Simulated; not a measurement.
# Run report: Sn4S9, geometry relaxation (part 1 of 4)

The run: geometry relaxation of Sn4S9 (defect cell, 26 atoms in the cell). Method and program: DFT PBE, scalar-relativistic, plane waves, PAW, spin-polarised.

The structure derives from a Materials Project entry. It belongs to a series of runs on one base structure; here: Sn vacancy (site a), charge +0, atoms relaxed at the host's cell. Figures and captions count atoms from 1; the log counts them from 0 in places.

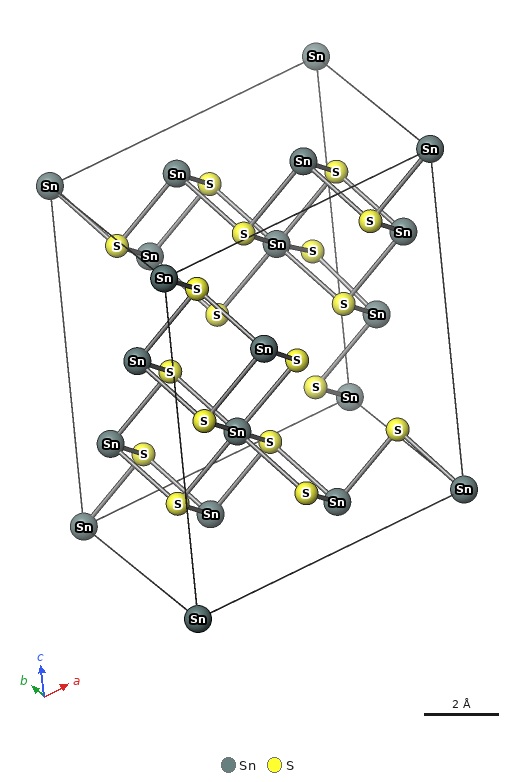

**Figure 1.** The structure as given in the input (ball-and-stick view of the cell of the calculation, seen slightly off an axis). An atom can appear more than once, as a periodic image.

Input file:
```yaml
crystal:
  lattice:
    - [-5.5546873704, -3.2070002486, -6.8276761257]
    - [0.0, 6.4140004972, -6.8276761257]
    - [5.5546873704, -3.2070002486, -6.8276761257]
  atoms:
    - { symbol: Sn, position: [0.6666666667, 0.3333333333, 0.0] }
    - { symbol: Sn, position: [0.3333333333, 0.0, 0.6666666667] }
    - { symbol: Sn, position: [0.6666666667, 0.6666666667, 0.6666666667] }
    - { symbol: Sn, position: [0.3333333333, 0.3333333333, 0.3333333333] }
    - { symbol: Sn, position: [0.0, 0.0, 0.0] }
    - { symbol: Sn, position: [0.3333333333, 0.6666666667, 0.0] }
    - { symbol: Sn, position: [1.0, 0.3333333333, 0.6666666667] }
    - { symbol: Sn, position: [1.0, 0.6666666667, 0.3333333333] }
    - { symbol: S, position: [0.4867668379, 0.1411058411, 0.1458249199], spin: 0.333 }
    - { symbol: S, position: [0.4834055591, 0.4834055591, 0.8167388924] }
    - { symbol: S, position: [0.1500722258, 0.1500722258, 0.4834055591] }
    - { symbol: S, position: [0.4860377452, 0.8195668475, 0.4860059983], spin: 0.333 }
    - { symbol: S, position: [0.1500722258, 0.4834055591, 0.1500722258] }
    - { symbol: S, position: [0.8167388924, 0.1500722258, 0.8167388924] }
    - { symbol: S, position: [0.1500722258, 0.8167388924, 0.8167388924] }
    - { symbol: S, position: [0.8167388924, 0.4834055591, 0.4834055591] }
    - { symbol: S, position: [0.8130888607, 0.8207722954, 0.1483889363], spin: 0.333 }
    - { symbol: S, position: [0.1832611076, 0.8499277742, 0.1832611076] }
    - { symbol: S, position: [0.1832611076, 0.1832611076, 0.8499277742] }
    - { symbol: S, position: [0.8581811761, 0.8401152461, 0.5248374635], spin: 0.333 }
    - { symbol: S, position: [0.1832611076, 0.5165944409, 0.5165944409] }
    - { symbol: S, position: [0.853765156, 0.1872712064, 0.1807923127], spin: 0.333 }
    - { symbol: S, position: [0.5165944409, 0.8499277742, 0.8499277742] }
    - { symbol: S, position: [0.8499277742, 0.5165944409, 0.8499277742] }
    - { symbol: S, position: [0.5194927758, 0.1911471537, 0.5098949726], spin: 0.333 }
    - { symbol: S, position: [0.5165944409, 0.5165944409, 0.1832611076] }
  host:
    lattice:
      - [3.7031249136, 0.0, 0.0]
      - [-1.8515624568, 3.2070002486, 0.0]
      - [0.0, 0.0, 6.8276761257]
    atoms:
      - { symbol: Sn, position: [0.0, 0.0, 0.0] }
      - { symbol: S, position: [0.3333333333, 0.6666666667, 0.2164499894] }
      - { symbol: S, position: [0.6666666667, 0.3333333333, 0.7835500106] }
basis:
  ecutwfc: 420
  xc_grid: 2
kpoints:
  mp_grid: { grid: [2, 2, 2], shift: [0.5, 0.5, 0.5] }
hamiltonian:
  xc: pbe
scf:
  occupations: { method: gaussian, width: 0.01 }
output:
  forces: true
  stress: false
  eigenvalues: true
  populations: true
  charged_corrections:
    defect_position: [0.66666667, 0.0, 0.33333333]
    epsilon: [[16.679, 0.0, 0.0], [0.0, 16.679, 0.0], [0.0, 0.0, 3.6595]]
  write_density: true
  write_potential: true
  elf: true
  volumetric_format: npy
magnetization:
  spin_polarized: true
relax:
  adjacent_minimum: "off"
  f_tol: 0.025
  max_steps: 45
```

Hardware: 4 threads of Intel Xeon (Granite Rapids), 32 GiB of memory available, shared host.

Launched with:
```bash
dft run input.yaml --threads 4 --pin off --max-ram 10240MiB --backend cpu --events-out ev --progress --plain --runs-dir out
```

What the program printed:
```
Engine: dft, x86_64-unknown-linux-gnu
Pseudopotentials: kind: paw
Pseudopotential: Sn, paw, valence charge 14, recommended cutoff 420 eV (normal), Sn.paw
Pseudopotential: S, paw, valence charge 6, recommended cutoff 420 eV (normal), S.paw
Functional definition: PBE
  parameter kappa = 0.804
  parameter beta = 0.06672455060314922
  exchange = pbe_x(kappa = kappa, mu = beta*pi^2/3)
  correlation = pbe_c(beta = beta)
Crystal: 26 atoms, lattice volume = 729.765 Å³
Basis set: ecut = 420 eV, 14267 PW (Γ), exchange–correlation on 128×128×128 points (8 copies of the dense FFT grid, shifted against one another)
Bands: 137, of which v1, the nominal top of the filled ones, is band 110 counted from 1 (109 counted from 0)
Symmetry: 1 space group operations
Space group: P1 (ITA 1), of the structure as read, at distance tolerance 9.0e-5 Å
Magnetic group: BNS 1.1 (UNI 1), of the structure as read, at distance tolerance 9.0e-5 Å
k-points: 4 of 8 (time reversal used)
Non-local potential: Sn, projectors of the file, l = 0: 2, l = 1: 2, l = 2: 2, l = 3: 2
Non-local potential: S, projectors of the file, l = 0: 2, l = 1: 2, l = 2: 2
PAW form: soft (Blöchl's): semilocal exchange-correlation on the pseudo side does not see the compensation charge
PAW one-centre angular grid: Sn, 590 points (default); XC on 64 Gauss nodes
PAW one-centre angular grid: S, 110 points (default); XC on 64 Gauss nodes
Initial density: superposition of atomic densities (chi_scale 0.1, normalization cell, long waves kept (reshape's long-wave potential 0.11 eV rms))
Starting moments: Σ|m| = 1.998 μB on 6 of 26 sites
Initial wavefunctions: pseudopotential atomic-orbital guess
Functional: x = pbe(κ = 0.804, μ = 0.2195149727645171), c = pbe(β = 0.06672455060314922)
SCF iter   1: F=—  HF=-64436.186431 eV  |F-HF|=—  |Δ(HF+E_count)|=         —  Δρ=1.57e-2 (↑1.49e-2 ↓1.57e-2)  dr2=7.59e0  dr2_m=9.66e-2  M=2.496 μB ∫|m|=2.636 μB  β_m=1.00  ethr=3.10e-3  ⟨swp⟩=6.0  Hψ=4344  notcnv=0  defer=59
preconditioner: auto → Kerker (q_TF=auto, 2.234 Å⁻¹)  [metal: Δε(μ)=0.009 eV  Ē_g=14.619 eV  σ=0.010 eV  W_gap=0.46  n_scr=136 (ndim 8)  ℏωp=20.4 eV  f_vac=0.126  D(μ)=36.55/eV (n_scr^D=354)]
spin=Collinear: Kerker preconditioning applied to the charge; magnetization (m = ρ↑ − ρ↓) channel mixes plain (no charge-response kernel on spin).
SCF iter   2: F=—  HF=-64435.572968 eV  |F-HF|=—  |Δ(HF+E_count)|=   6.13e-1  Δρ=1.18e-2 (↑1.17e-2 ↓1.18e-2)  dr2=3.98e0  dr2_m=1.16e-1  M=4.000 μB ∫|m|=4.103 μB  β_m=1.00  ethr=3.10e-3  ⟨swp⟩=1.5  Hψ=1273  notcnv=0  defer=134
SCF iter   3: F=—  HF=-64434.985202 eV  |F-HF|=—  |Δ(HF+E_count)|=   5.88e-1  Δρ=4.41e-3 (↑4.18e-3 ↓4.41e-3)  dr2=6.45e-1  dr2_m=6.41e-3  M=4.000 μB ∫|m|=4.225 μB  β_m=0.30  ethr=1.81e-3  ⟨swp⟩=2.0  Hψ=1455  notcnv=0  defer=146
SCF iter   4: F=—  HF=-64434.954836 eV  |F-HF|=—  |Δ(HF+E_count)|=   3.04e-2  Δρ=2.42e-3 (↑2.22e-3 ↓2.42e-3)  dr2=2.66e-1  dr2_m=3.59e-3  M=4.000 μB ∫|m|=4.221 μB  β_m=0.30  ethr=2.93e-4  ⟨swp⟩=2.4  Hψ=1622  notcnv=0  defer=165
SCF iter   5: F=—  HF=-64434.939918 eV  |F-HF|=—  |Δ(HF+E_count)|=   1.49e-2  Δρ=1.31e-3 (↑1.01e-3 ↓1.31e-3)  dr2=9.75e-2  dr2_m=2.02e-3  M=4.000 μB ∫|m|=4.226 μB  β_m=0.30  ethr=1.21e-4  ⟨swp⟩=2.5  Hψ=1630  notcnv=0  defer=165
SCF iter   6: F=—  HF=-64434.935827 eV  |F-HF|=—  |Δ(HF+E_count)|=   4.09e-3  Δρ=8.66e-4 (↑8.66e-4 ↓8.48e-4)  dr2=4.82e-2  dr2_m=8.11e-4  M=4.000 μB ∫|m|=4.228 μB  β_m=1.00  ethr=4.43e-5  ⟨swp⟩=1.0  Hψ=931  notcnv=0  defer=165
SCF iter   7: F=—  HF=-64434.937040 eV  |F-HF|=—  |Δ(HF+E_count)|=   1.21e-3  Δρ=7.09e-4 (↑4.85e-4 ↓7.09e-4)  dr2=1.80e-2  dr2_m=7.39e-4  M=4.000 μB ∫|m|=4.237 μB  β_m=0.30  ethr=2.19e-5  ⟨swp⟩=2.2  Hψ=1242  notcnv=0  defer=165
SCF iter   8: F=—  HF=-64434.938891 eV  |F-HF|=—  |Δ(HF+E_count)|=   1.85e-3  Δρ=3.82e-4 (↑3.64e-4 ↓3.82e-4)  dr2=7.09e-3  dr2_m=7.86e-5  M=4.000 μB ∫|m|=4.235 μB  β_m=0.30  ethr=8.17e-6  ⟨swp⟩=2.0  Hψ=1316  notcnv=0  defer=165
SCF iter   9: F=—  HF=-64434.939491 eV  |F-HF|=—  |Δ(HF+E_count)|=   6.00e-4  Δρ=3.06e-4 (↑2.64e-4 ↓3.06e-4)  dr2=2.05e-3  dr2_m=2.10e-4  M=4.000 μB ∫|m|=4.233 μB  β_m=0.30  ethr=3.22e-6  ⟨swp⟩=1.5  Hψ=949  notcnv=0  defer=165
SCF iter  10: F=—  HF=-64434.940612 eV  |F-HF|=—  |Δ(HF+E_count)|=   1.12e-3  Δρ=1.64e-4 (↑1.64e-4 ↓1.60e-4)  dr2=3.78e-4  dr2_m=1.28e-4  M=4.000 μB ∫|m|=4.233 μB  β_m=0.30  ethr=9.34e-7  ⟨swp⟩=2.6  Hψ=1724  notcnv=0  defer=165
SCF iter  11: F=—  HF=-64434.940846 eV  |F-HF|=—  |Δ(HF+E_count)|=   2.33e-4  Δρ=2.37e-4 (↑1.15e-4 ↓2.37e-4)  dr2=5.80e-4  dr2_m=1.79e-4  M=4.000 μB ∫|m|=4.233 μB  β_m=0.30  ethr=1.72e-7  ⟨swp⟩=2.2  Hψ=1349  notcnv=0  defer=165
SCF iter  12: F=—  HF=-64434.941013 eV  |F-HF|=—  |Δ(HF+E_count)|=   1.68e-4  Δρ=1.13e-4 (↑1.13e-4 ↓8.89e-5)  dr2=8.45e-5  dr2_m=5.78e-5  M=4.000 μB ∫|m|=4.233 μB  β_m=0.30  ethr=1.72e-7  ⟨swp⟩=2.0  Hψ=1463  notcnv=0  defer=165
SCF iter  13: F=—  HF=-64434.941068 eV  |F-HF|=—  |Δ(HF+E_count)|=   5.51e-5  Δρ=1.48e-4 (↑7.98e-5 ↓1.48e-4)  dr2=1.45e-4  dr2_m=8.40e-5  M=4.000 μB ∫|m|=4.233 μB  β_m=0.30  ethr=3.84e-8  ⟨swp⟩=2.0  Hψ=1353  notcnv=0  defer=165
SCF iter  14: F=—  HF=-64434.941121 eV  |F-HF|=—  |Δ(HF+E_count)|=   5.22e-5  Δρ=1.40e-4 (↑6.29e-5 ↓1.40e-4)  dr2=1.57e-4  dr2_m=6.64e-5  M=4.000 μB ∫|m|=4.233 μB  β_m=0.30  ethr=3.84e-8  ⟨swp⟩=2.0  Hψ=1444  notcnv=0  defer=165
SCF iter  15: F=—  HF=-64434.941150 eV  |F-HF|=—  |Δ(HF+E_count)|=   2.92e-5  Δρ=9.62e-5 (↑5.63e-5 ↓9.62e-5)  dr2=5.06e-5  dr2_m=3.76e-5  M=4.000 μB ∫|m|=4.232 μB  β_m=0.30  ethr=3.84e-8  ⟨swp⟩=2.0  Hψ=1412  notcnv=0  defer=165
Mixer restart at iter 15: flushing history
spin-set hold released at iteration 15 (site moments contracting): the magnetisation degrees of freedom join the quasi-Newton model from the next iteration; the mixer history was flushed
SCF iter  16: F=—  HF=-64434.941176 eV  |F-HF|=—  |Δ(HF+E_count)|=   2.66e-5  Δρ=9.89e-5 (↑4.38e-5 ↓9.89e-5)  dr2=7.68e-5  dr2_m=3.27e-5  M=4.000 μB ∫|m|=4.232 μB  β_m=0.65  ethr=2.30e-8  ⟨swp⟩=1.9  Hψ=1194  notcnv=0  defer=165
SCF iter  17: F=—  HF=-64434.941215 eV  |F-HF|=—  |Δ(HF+E_count)|=   3.82e-5  Δρ=8.64e-5 (↑2.63e-5 ↓8.64e-5)  dr2=8.54e-5  dr2_m=1.94e-5  M=4.000 μB ∫|m|=4.232 μB  β_m=0.39  ethr=2.30e-8  ⟨swp⟩=2.0  Hψ=1462  notcnv=0  defer=165
SCF iter  18: F=—  HF=-64434.941227 eV  |F-HF|=—  |Δ(HF+E_count)|=   1.29e-5  Δρ=3.69e-5 (↑2.30e-5 ↓3.69e-5)  dr2=1.74e-5  dr2_m=5.05e-6  M=4.000 μB ∫|m|=4.232 μB  β_m=0.83  ethr=2.30e-8  ⟨swp⟩=2.0  Hψ=1434  notcnv=0  defer=165
SCF iter  19: F=-64434.941236 eV  HF=-64434.941238 eV  |F-HF|=1.74e-6  |Δ(HF+E_count)|=   1.04e-5  Δρ=1.13e-5 (↑5.75e-6 ↓1.13e-5)  dr2=4.58e-6  dr2_m=2.53e-7  M=4.000 μB ∫|m|=4.231 μB  ethr=7.10e-9  ⟨swp⟩=20.0  Hψ=11422  notcnv=0
SCF 1 converged in 19 iterations: F = -64434.941236 eV  dr2 = 4.58e-6
  Residual-converged pass: ⟨swp⟩=1.0  Hψ=1128  notcnv=0  max |occ|·‖R‖ = 7.0e-9 eV (tolerance 1.0e-8 eV)  dr2=4.58e-6  dr2_m=2.53e-7  dr2_onsite=4.89e-8  max |Δocc| = 7.8e-10
  greatest PAW one-centre occupation: 0.993 electrons in one spin orbital (limit 2), on the Sn atom at site 2 (counted from 0), in its partial waves of l = 2
relax step   1: F+E_penalty+E_count = -64434.94123616 eV  Δ(F+E_penalty+E_count) = +0.000e0 eV  max|allowed force component| = 6.785e-1 eV/Å  Δτ_max = 0.0000 Å  (19 SCF iters, dr2 threshold 1.56e-5 eV, accepted)
Initial density: handed on by an earlier stage of this run
Starting moments: Σ|m| = 1.998 μB on 6 of 26 sites; this step starts from the density that it was given
Initial wavefunctions: those handed on with the density
iter 1 solved again at ethr=5.97e-5 eV; its pass at ethr=3.10e-3 eV (dr2=1.31e-1 eV) is discarded
SCF iter   1: F=—  HF=-64435.004748 eV  |F-HF|=—  |Δ(HF+E_count)|=         —  Δρ=3.80e-3 (↑2.72e-3 ↓3.80e-3)  dr2=1.32e-1  dr2_m=4.64e-2  M=4.000 μB ∫|m|=4.189 μB  β_m=0.30  ethr=5.97e-5  ⟨swp⟩=2.0  Hψ=3569  notcnv=0  defer=164
preconditioner: auto → none  [metal: Δε(μ)=0.004 eV  Ē_g=14.881 eV  σ=0.010 eV  W_gap=0.22  n_scr=136 (ndim 8)  ℏωp=20.4 eV  f_vac=0.163  D(μ)=27.10/eV (n_scr^D=208)]
SCF iter   2: F=—  HF=-64435.019188 eV  |F-HF|=—  |Δ(HF+E_count)|=   1.44e-2  Δρ=2.75e-3 (↑2.01e-3 ↓2.75e-3)  dr2=6.22e-2  dr2_m=2.56e-2  M=4.000 μB ∫|m|=4.182 μB  β_m=0.35  ethr=5.97e-5  ⟨swp⟩=2.9  Hψ=1312  notcnv=0  defer=164
SCF iter   3: F=—  HF=-64435.039618 eV  |F-HF|=—  |Δ(HF+E_count)|=   2.04e-2  Δρ=2.09e-3 (↑1.38e-3 ↓2.09e-3)  dr2=6.10e-2  dr2_m=1.50e-2  M=4.000 μB ∫|m|=4.188 μB  β_m=0.35  ethr=2.83e-5  ⟨swp⟩=3.0  Hψ=1459  notcnv=0  defer=165
SCF iter   4: F=—  HF=-64435.054997 eV  |F-HF|=—  |Δ(HF+E_count)|=   1.54e-2  Δρ=8.84e-4 (↑6.70e-4 ↓8.84e-4)  dr2=1.69e-2  dr2_m=2.99e-3  M=4.000 μB ∫|m|=4.187 μB  β_m=0.31  ethr=2.77e-5  ⟨swp⟩=2.9  Hψ=1518  notcnv=0  defer=165
SCF iter   5: F=—  HF=-64435.057102 eV  |F-HF|=—  |Δ(HF+E_count)|=   2.11e-3  Δρ=5.22e-4 (↑4.13e-4 ↓5.22e-4)  dr2=2.40e-3  dr2_m=1.25e-3  M=4.000 μB ∫|m|=4.186 μB  β_m=0.35  ethr=7.70e-6  ⟨swp⟩=2.2  Hψ=1368  notcnv=0  defer=165
SCF iter   6: F=—  HF=-64435.058823 eV  |F-HF|=—  |Δ(HF+E_count)|=   1.72e-3  Δρ=3.51e-4 (↑2.64e-4 ↓3.51e-4)  dr2=2.34e-3  dr2_m=4.68e-4  M=4.000 μB ∫|m|=4.188 μB  β_m=0.32  ethr=1.09e-6  ⟨swp⟩=2.0  Hψ=1516  notcnv=0  defer=165
SCF iter   7: F=—  HF=-64435.059186 eV  |F-HF|=—  |Δ(HF+E_count)|=   3.63e-4  Δρ=1.78e-4 (↑1.60e-4 ↓1.78e-4)  dr2=3.46e-4  dr2_m=1.48e-4  M=4.000 μB ∫|m|=4.188 μB  β_m=0.34  ethr=1.06e-6  ⟨swp⟩=2.0  Hψ=1339  notcnv=0  defer=165
SCF iter   8: F=—  HF=-64435.059389 eV  |F-HF|=—  |Δ(HF+E_count)|=   2.03e-4  Δρ=1.11e-4 (↑8.71e-5 ↓1.11e-4)  dr2=1.97e-4  dr2_m=4.82e-5  M=4.000 μB ∫|m|=4.188 μB  β_m=0.31  ethr=1.57e-7  ⟨swp⟩=2.0  Hψ=1483  notcnv=0  defer=165
iter 9 did not close the SCF: its close was put off for a magnetic moment that had not settled (scf_convergence_deferred on its scf_iter line)
SCF iter   9: F=-64435.059442 eV  HF=-64435.059430 eV  |F-HF|=1.25e-5  |Δ(HF+E_count)|=   4.09e-5  Δρ=5.35e-5 (↑4.90e-5 ↓5.35e-5)  dr2=1.40e-5  dr2_m=1.45e-5  M=4.000 μB ∫|m|=4.189 μB  β_m=0.38  ethr=1.31e-8  ⟨swp⟩=17.6  Hψ=10847  notcnv=0
iter 10 did not close the SCF: its close was put off for a magnetic moment that had not settled (scf_convergence_deferred on its scf_iter line)
SCF iter  10: F=-64435.059439 eV  HF=-64435.059453 eV  |F-HF|=1.31e-5  |Δ(HF+E_count)|=   2.29e-5  Δρ=3.64e-5 (↑2.70e-5 ↓3.64e-5)  dr2=2.36e-5  dr2_m=5.13e-6  M=4.000 μB ∫|m|=4.189 μB  β_m=0.35  ethr=6.37e-9  ⟨swp⟩=10.2  Hψ=8383  notcnv=0
iter 11 did not close the SCF: its close was put off for a magnetic moment that had not settled (scf_convergence_deferred on its scf_iter line)
SCF iter  11: F=-64435.059453 eV  HF=-64435.059456 eV  |F-HF|=2.83e-6  |Δ(HF+E_count)|=   3.28e-6  Δρ=2.34e-5 (↑1.79e-5 ↓2.34e-5)  dr2=7.37e-6  dr2_m=2.32e-6  M=4.000 μB ∫|m|=4.189 μB  β_m=0.36  ethr=6.37e-9  ⟨swp⟩=10.0  Hψ=8246  notcnv=0
SCF iter  12: F=-64435.059456 eV  HF=-64435.059459 eV  |F-HF|=2.58e-6  |Δ(HF+E_count)|=   3.07e-6  Δρ=1.29e-5 (↑1.02e-5 ↓1.29e-5)  dr2=3.90e-6  dr2_m=5.79e-7  M=4.000 μB ∫|m|=4.189 μB  ethr=3.35e-9  ⟨swp⟩=9.4  Hψ=8130  notcnv=0
SCF 2 converged in 12 iterations: F = -64435.059456 eV  dr2 = 3.90e-6
[... from here on the iterations of each SCF are left out, up to the last one ...]
relax step   2: F+E_penalty+E_count = -64435.05945632 eV  Δ(F+E_penalty+E_count) = -1.182e-1 eV  max|allowed force component| = 4.374e-1 eV/Å  Δτ_max = 0.1929 Å  (12 SCF iters, dr2 threshold 2.88e-5 eV, accepted)
[... from here on the SCF iterations and repeated set-up lines of each step are left out, up to the last step ...]
SCF 3 converged in 8 iterations: F = -64435.127980 eV  dr2 = 8.62e-7
relax step   3: F+E_penalty+E_count = -64435.12797957 eV  Δ(F+E_penalty+E_count) = -6.852e-2 eV  max|allowed force component| = 8.329e-2 eV/Å  Δτ_max = 0.1189 Å  (8 SCF iters, dr2 threshold 1.20e-5 eV, accepted)
SCF 4 converged in 9 iterations: F = -64435.132672 eV  dr2 = 6.34e-9
relax step   4: F+E_penalty+E_count = -64435.13267250 eV  Δ(F+E_penalty+E_count) = -4.693e-3 eV  max|allowed force component| = 3.382e-2 eV/Å  Δτ_max = 0.0164 Å  (9 SCF iters, accepted)
SCF 5 converged in 9 iterations: F = -64435.133725 eV  dr2 = 2.67e-9
relax step   5: F+E_penalty+E_count = -64435.13372492 eV  Δ(F+E_penalty+E_count) = -1.052e-3 eV  max|allowed force component| = 2.278e-2 eV/Å  Δτ_max = 0.0098 Å  (9 SCF iters, accepted)
SCF 6 converged in 14 iterations: F = -64435.135067 eV  dr2 = 9.53e-9
relax step   6: F+E_penalty+E_count = -64435.13506729 eV  Δ(F+E_penalty+E_count) = -1.342e-3 eV  max|allowed force component| = 2.223e-2 eV/Å  Δτ_max = 0.0242 Å  (14 SCF iters, accepted)
```
